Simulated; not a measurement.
# C5HAlClF7O2: one molecule under many settings

How do the results and run time of C5HAlClF7O2 respond when the settings are drawn wide?

Computed with an electronic-structure code, Gaussian basis. Level: the settings change from run to run.

## (1) The geometry

The structure was relaxed beforehand with PBE0-D4 in a triple-zeta def2 set.

17 atoms, charge 0, spin multiplicity 1.

Atoms are counted from 1 here; the program's logs count them from 0.

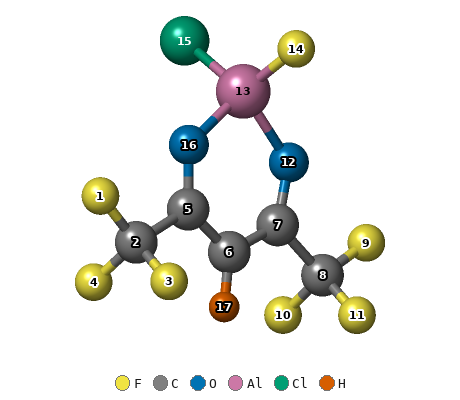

The structure; fluorine yellow, carbon grey, oxygen blue, aluminium pink, chlorine teal, hydrogen orange; atoms are numbered from 1 in the order of the file.

## (2) r2SCANh/6-31G*

This run has finite nuclei, D3(BJ) with three-body dispersion.

in.yaml reads:

```yaml
crystal:
  periodic: [false, false, false]
  atoms:
    - {symbol: F, position_ang: [-2.176469, 2.492231, 1.340869]}
    - {symbol: C, position_ang: [-1.631243, 1.327579, 1.626142]}
    - {symbol: F, position_ang: [-0.913773, 1.448186, 2.744007]}
    - {symbol: F, position_ang: [-2.600619, 0.439640, 1.851544]}
    - {symbol: C, position_ang: [-0.729774, 0.829582, 0.483972]}
    - {symbol: C, position_ang: [-0.092274, -0.391464, 0.648392]}
    - {symbol: C, position_ang: [0.748312, -0.877974, -0.342120]}
    - {symbol: C, position_ang: [1.443651, -2.227087, -0.093907]}
    - {symbol: F, position_ang: [2.216529, -2.567437, -1.104797]}
    - {symbol: F, position_ang: [0.525348, -3.177243, 0.087635]}
    - {symbol: F, position_ang: [2.185528, -2.153284, 1.011980]}
    - {symbol: O, position_ang: [1.007144, -0.319844, -1.442080]}
    - {symbol: Al, position_ang: [0.317751, 1.259661, -2.030878]}
    - {symbol: F, position_ang: [1.529405, 2.360218, -2.138178]}
    - {symbol: Cl, position_ang: [-0.963727, 0.928225, -3.638535]}
    - {symbol: O, position_ang: [-0.643680, 1.587524, -0.519284]}
    - {symbol: H, position_ang: [-0.241007, -0.958913, 1.555239]}
basis:
  gaussian: {orbitals: "6-31G*", nuclear_model: gaussian}
hamiltonian: {xc: {name: r2SCANh}, dispersion: d3bjatm}
```

The run is started by

```
$ dft run in.yaml --threads 11 --pin off --events-out ev --progress --plain --max-ram 174080MiB --backend cpu
```

The program printed:

```text
Functional definition: r2SCANh
  name "r2SCANh"
  cite "Bursch, Neugebauer, Ehlert & Grimme, J. Chem. Phys. 156, 134105 (2022) doi:10.1063/5.0086040"
  cite "Furness, Kaplan, Ning, Perdew & Sun, J. Phys. Chem. Lett. 11, 8208 (2020) doi:10.1021/acs.jpclett.0c02405"
  cite "Furness, Kaplan, Ning, Perdew & Sun, J. Phys. Chem. Lett. 11, 9248 (2020) doi:10.1021/acs.jpclett.0c03077"
  parent r2scan
  parameter a = 0.1
  parameter k0 = 0.174
  parameter k1 = 0.065
  parameter a1 = 4.9479
  exchange = (1 - a)*r2scan_x(k0 = k0, k1 = k1, a1 = a1) + a*exact_x
  correlation = r2scan_c
2218 factors; integrals over basis functions are off by at most 8.1e-4 eV
mean field evaluation 1: about -47412.4508 eV, gradient 8.0e1 eV
mean field evaluation 2: about -47396.3671 eV, gradient 1.3e2 eV
mean field evaluation 4: about -47422.4720 eV, gradient 7.2e0 eV
mean field evaluation 8: about -47422.7973 eV, gradient 7.1e-1 eV
mean field evaluation 16: about -47422.7982 eV, gradient 2.7e-4 eV
mean field -47422.79817522 eV, -1742.7556886121 hartree, gradient 7.0e-5 eV, S^2 0.000000; 0 other end points of the search recorded, 0 dependent functions left out
reference -47422.79818761 eV, -1742.7556890674 hartree; 70, 70 occupied and 180, 180 virtual orbitals, 2218 factors
Total energy: -47422.96251821 eV, -1742.7617281056 hartree
```

Wall time 5.5 s (11 threads of AMD EPYC 7R13, shared host).

## (3) CCSD/STO-3G

Options: atoms shaken by 0.15 Å, a point charge of 1.00 e beside it, correlated electrons set to outside_noble_gas.

in.yaml reads:

```yaml
crystal:
  periodic: [false, false, false]
  atoms:
    - {symbol: F, position_ang: [-2.377146, 2.379249, 1.412219]}
    - {symbol: C, position_ang: [-1.690612, 1.311519, 1.617165]}
    - {symbol: F, position_ang: [-0.775036, 1.379504, 3.053060]}
    - {symbol: F, position_ang: [-2.706780, 0.404068, 1.978543]}
    - {symbol: C, position_ang: [-0.746440, 0.648403, 0.542077]}
    - {symbol: C, position_ang: [-0.095361, -0.503932, 0.636579]}
    - {symbol: C, position_ang: [0.654813, -0.735239, -0.352007]}
    - {symbol: C, position_ang: [1.531072, -2.126003, -0.145253]}
    - {symbol: F, position_ang: [2.304405, -2.740050, -1.191894]}
    - {symbol: F, position_ang: [0.802119, -3.069723, -0.111895]}
    - {symbol: F, position_ang: [2.379837, -2.211153, 1.001880]}
    - {symbol: O, position_ang: [0.838257, -0.349353, -1.544146]}
    - {symbol: Al, position_ang: [0.054786, 1.270349, -2.152075]}
    - {symbol: F, position_ang: [1.548915, 2.733372, -2.101268]}
    - {symbol: Cl, position_ang: [-1.085812, 1.114839, -3.844932]}
    - {symbol: O, position_ang: [-0.653304, 1.519124, -0.568764]}
    - {symbol: H, position_ang: [-0.052435, -1.038810, 1.224209]}
basis:
  gaussian: {orbitals: STO-3G, point_charges: [{charge: 1.00, position_ang: [5.364, -0.771, -0.117]}]}
hamiltonian: {xc: {name: HF}}
correlation: {method: ccsd, electrons: outside_noble_gas}
```

The command is unchanged.

The program printed, shortened:

```text
Functional definition: HF
  name "HF"
  cite "Fock, Z. Phys. 61, 126 (1930) doi:10.1007/BF01340294"
  parent pbe
[...]
1245 factors; integrals over basis functions are off by at most 3.7e-5 eV
[...]
mean field -46666.14452934 eV, -1714.9491800044 hartree, gradient 2.2e-6 eV, S^2 0.000000; 0 other end points of the search recorded, 0 dependent functions left out; unrestricted orbitals would lower it
24 core orbitals not correlated: weight in the atoms' cores, before any rotation towards them, 0.999 or more for the frozen orbitals, at most 0.000 for the correlated occupied ones
reference -46666.14452934 eV, -1714.9491800044 hartree; 46, 46 occupied and 19, 19 virtual orbitals, 1245 factors
second order -14.46586518 eV of doubles, -0.00000000 eV of singles
cycle   1  -15.76567175 eV  change    -1.3e0 eV  update   2.0e-1
[...]
cycle  13  -17.31687334 eV  change   -2.1e-5 eV  update   5.0e-5
Total energy: -46683.46140269 eV, -1715.5855633620 hartree
```

It took 3.2 s on 11 threads of AMD EPYC 7R13, shared host.

T1 0.018.

## (4) RPBE/cc-pVTZ

Options: D4 dispersion.

in.yaml reads:

```yaml
crystal:
  periodic: [false, false, false]
  atoms:
    - {symbol: F, position_ang: [-2.176469, 2.492231, 1.340869]}
    - {symbol: C, position_ang: [-1.631243, 1.327579, 1.626142]}
    - {symbol: F, position_ang: [-0.913773, 1.448186, 2.744007]}
    - {symbol: F, position_ang: [-2.600619, 0.439640, 1.851544]}
    - {symbol: C, position_ang: [-0.729774, 0.829582, 0.483972]}
    - {symbol: C, position_ang: [-0.092274, -0.391464, 0.648392]}
    - {symbol: C, position_ang: [0.748312, -0.877974, -0.342120]}
    - {symbol: C, position_ang: [1.443651, -2.227087, -0.093907]}
    - {symbol: F, position_ang: [2.216529, -2.567437, -1.104797]}
    - {symbol: F, position_ang: [0.525348, -3.177243, 0.087635]}
    - {symbol: F, position_ang: [2.185528, -2.153284, 1.011980]}
    - {symbol: O, position_ang: [1.007144, -0.319844, -1.442080]}
    - {symbol: Al, position_ang: [0.317751, 1.259661, -2.030878]}
    - {symbol: F, position_ang: [1.529405, 2.360218, -2.138178]}
    - {symbol: Cl, position_ang: [-0.963727, 0.928225, -3.638535]}
    - {symbol: O, position_ang: [-0.643680, 1.587524, -0.519284]}
    - {symbol: H, position_ang: [-0.241007, -0.958913, 1.555239]}
basis:
  gaussian: {orbitals: cc-pVTZ}
hamiltonian: {xc: {name: RPBE}, dispersion: d4}
```

The run is started by

```
$ dft run in.yaml --threads 11 --pin off --events-out ev --progress --plain --max-ram 174080MiB --backend cuda --devices 0, --max-vram 75GiB
```

The program printed:

```text
Functional definition: RPBE
  name "RPBE"
  cite "Hammer, Hansen & Nørskov, Phys. Rev. B 59, 7413 (1999) doi:10.1103/PhysRevB.59.7413"
  cite "Perdew, Burke & Ernzerhof, Phys. Rev. Lett. 77, 3865 (1996) doi:10.1103/PhysRevLett.77.3865"
  parameter kappa = 0.804
  parameter beta = 0.06672455060314922
  exchange = rpbe_x(kappa = kappa, mu = beta*pi^2/3)
  correlation = pbe_c(beta = beta)
2782 factors; their error is unknown
mean field evaluation 1: about -47432.5740 eV, gradient 9.4e1 eV
mean field evaluation 2: about -47403.7474 eV, gradient 1.6e2 eV
mean field evaluation 4: about -47445.7272 eV, gradient 1.2e1 eV
mean field evaluation 8: about -47446.0352 eV, gradient 1.5e-1 eV
mean field evaluation 16: about -47445.9025 eV, gradient 2.2e-3 eV
mean field -47445.90253664 eV, -1743.6047582339 hartree, gradient 2.9e-5 eV, S^2 0.000000; 0 other end points of the search recorded, 0 dependent functions left out
reference -47445.90258511 eV, -1743.6047600148 hartree; 70, 70 occupied and 432, 432 virtual orbitals, 2782 factors
Total energy: -47447.91901147 eV, -1743.6788623169 hartree
```

Run time: 8 s. Hardware: 1 × H100 with 11 threads of AMD EPYC 7R13, shared host.

## (5) B3LYP/def2-TZVPD

This run has density fitting with cc-pVTZ-jkfit.

in.yaml: that of step 4 with these lines changed.

```diff
@@ -21,3 +21,4 @@
 basis:
-  gaussian: {orbitals: cc-pVTZ}
-hamiltonian: {xc: {name: RPBE}, dispersion: d4}
+  gaussian: {orbitals: def2-TZVPD, fitting: {mean_field: cc-pVTZ-jkfit}}
+hamiltonian: {xc: {name: B3LYP}}
+output: {forces: true}
```

Launched as before.

The program printed, shortened:

```text
Functional definition: B3LYP
  name "B3LYP"
  cite "Stephens, Devlin, Chabalowski & Frisch, J. Phys. Chem. 98, 11623 (1994) doi:10.1021/j100096a001"
  cite "Becke, Phys. Rev. A 38, 3098 (1988) doi:10.1103/PhysRevA.38.3098"
  cite "Lee, Yang & Parr, Phys. Rev. B 37, 785 (1988) doi:10.1103/PhysRevB.37.785"
  cite "Vosko, Wilk & Nusair, Can. J. Phys. 58, 1200 (1980) doi:10.1139/p80-159"
[...]
1378 factors; integrals over basis functions are off by at most 8.4e-1 eV
[...]
mean field -47453.22513463 eV, -1743.8738587463 hartree, gradient 3.4e-5 eV, S^2 0.000000; 0 other end points of the search recorded, 0 dependent functions left out
[...]
reference -47453.22559206 eV, -1743.8738755567 hartree; 70, 70 occupied and 573, 573 virtual orbitals, 1378 factors
Total energy: -47453.22559206 eV, -1743.8738755567 hartree
[...]
Atom 7 at     1.443651    -2.227087    -0.093907 Å, force    -0.120916     0.279135    -0.089992 eV/Å
Atom 8 at     2.216529    -2.567437    -1.104797 Å, force     0.289514    -0.149575    -0.353912 eV/Å
Atom 9 at     0.525348    -3.177243     0.087635 Å, force    -0.326381    -0.379287     0.065646 eV/Å
Atom 10 at     2.185528    -2.153284     1.011980 Å, force     0.293852     0.002309     0.411577 eV/Å
Atom 11 at     1.007144    -0.319844    -1.442080 Å, force     0.081127     0.111951    -0.255643 eV/Å
Atom 12 at     0.317751     1.259661    -2.030878 Å, force    -0.023756    -0.000638    -0.041701 eV/Å
Atom 13 at     1.529405     2.360218    -2.138178 Å, force     0.154617     0.143933    -0.020643 eV/Å
Atom 14 at    -0.963727     0.928225    -3.638535 Å, force    -0.116341    -0.014721    -0.177507 eV/Å
Atom 15 at    -0.643680     1.587524    -0.519284 Å, force     0.009577     0.194859    -0.215801 eV/Å
Atom 16 at    -0.241007    -0.958913     1.555239 Å, force     0.007092     0.030224    -0.049958 eV/Å
Dipole moment:    -0.111273    -0.405774     0.639775 e Å
```

Run time: 9.5 s. Hardware: 1 × H100 with 11 threads of AMD EPYC 7R13, shared host.

Largest force 0.506 eV/Å, dipole 3.68 D.

## (6) BLYP/def2-mTZVP

Options: coordinates scaled by 0.92.

in.yaml reads:

```yaml
crystal:
  periodic: [false, false, false]
  atoms:
    - {symbol: F, position_ang: [-2.002352, 2.292853, 1.233599]}
    - {symbol: C, position_ang: [-1.500744, 1.221372, 1.496051]}
    - {symbol: F, position_ang: [-0.840671, 1.332331, 2.524487]}
    - {symbol: F, position_ang: [-2.392570, 0.404469, 1.703420]}
    - {symbol: C, position_ang: [-0.671392, 0.763215, 0.445254]}
    - {symbol: C, position_ang: [-0.084893, -0.360147, 0.596521]}
    - {symbol: C, position_ang: [0.688447, -0.807736, -0.314750]}
    - {symbol: C, position_ang: [1.328159, -2.048920, -0.086394]}
    - {symbol: F, position_ang: [2.039206, -2.362042, -1.016413]}
    - {symbol: F, position_ang: [0.483321, -2.923064, 0.080624]}
    - {symbol: F, position_ang: [2.010686, -1.981022, 0.931021]}
    - {symbol: O, position_ang: [0.926572, -0.294256, -1.326714]}
    - {symbol: Al, position_ang: [0.292331, 1.158888, -1.868408]}
    - {symbol: F, position_ang: [1.407052, 2.171400, -1.967124]}
    - {symbol: Cl, position_ang: [-0.886629, 0.853967, -3.347452]}
    - {symbol: O, position_ang: [-0.592186, 1.460522, -0.477741]}
    - {symbol: H, position_ang: [-0.221726, -0.882200, 1.430820]}
basis:
  gaussian: {orbitals: def2-mTZVP}
hamiltonian: {xc: {name: BLYP}}
```

Same command.

The program printed:

```text
Functional definition: BLYP
  name "BLYP"
  cite "Becke, Phys. Rev. A 38, 3098 (1988) doi:10.1103/PhysRevA.38.3098"
  cite "Lee, Yang & Parr, Phys. Rev. B 37, 785 (1988) doi:10.1103/PhysRevB.37.785"
  parameter beta = 0.0042
  parameter a = 0.04918
  parameter b = 0.132
  parameter c = 0.2533
  parameter d = 0.349
  exchange = b88_x(beta = beta)
  correlation = lyp_c(a = a, b = b, c = c, d = d)
2729 factors; their error is unknown
mean field evaluation 1: about -47419.0120 eV, gradient 1.1e2 eV
mean field evaluation 2: about -47392.2918 eV, gradient 1.7e2 eV
mean field evaluation 4: about -47438.7212 eV, gradient 1.1e1 eV
mean field evaluation 8: about -47438.9611 eV, gradient 4.2e-1 eV
mean field evaluation 16: about -47438.9037 eV, gradient 5.1e-4 eV
mean field -47438.90371110 eV, -1743.3475561390 hartree, gradient 4.6e-5 eV, S^2 0.000000; 0 other end points of the search recorded, 0 dependent functions left out
reference -47438.90413492 eV, -1743.3475717141 hartree; 70, 70 occupied and 253, 253 virtual orbitals, 2729 factors
Total energy: -47438.90413492 eV, -1743.3475717141 hartree
```

It took 5.5 s on 1 × H100 with 11 threads of AMD EPYC 7R13, shared host.

(Continued in part 2 of 2.)
